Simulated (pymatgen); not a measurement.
# Simulated neutron powder pattern of CaIrSi₃

CaIrSi₃ is tetragonal, space group I4mm (No. 107). The neutron powder pattern was calculated from the crystal structure from 0° to 120° for neutrons of 2.52 Å (kinematic theory, the nuclei alone scatter, B factors of 0.8 to 1.8 Å²). Lines under 0.5 % of the strongest are left out.

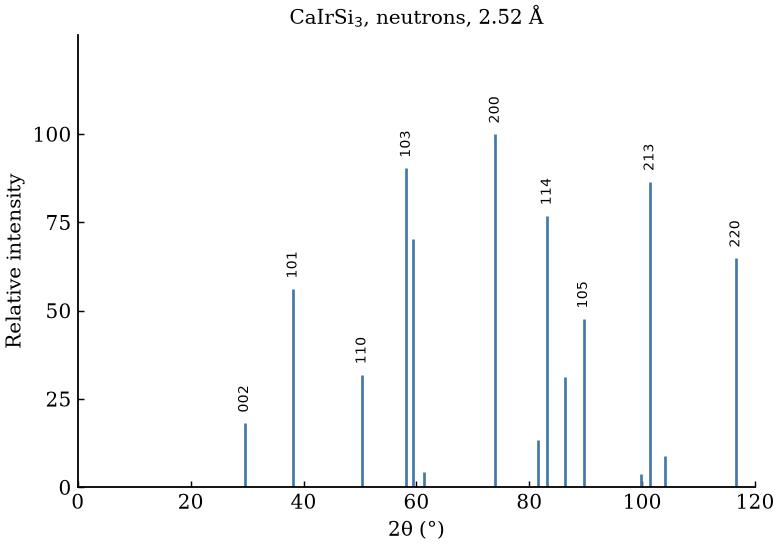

**Where would the line at 116.59° stand with neutrons of 1.54 Å?** The spacing stays at 1.481 Å, so sin θ = 1.54 / (2 × 1.481) = 0.5199 and 2θ = 62.7°.

**Which spacing of lattice planes gives the strongest line?** d = λ / (2 sin θ) = 2.5200 / (2 × sin 36.980°) = 2.095 Å; the planes are (200).

**(200) stands at 73.97° and (002) at 29.53°. What are a and c of this tetragonal cell?** (200) gives a = d√(h² + k²) = 2.095 × 2.000 = 4.19 Å; (002) gives c = 2d = 2 × 4.943 = 9.89 Å.

Cost of the run (pymatgen, neutron powder pattern, CaSi3Ir): 1.2 s of wall time on 1 thread of Arm Neoverse V2, shared host.
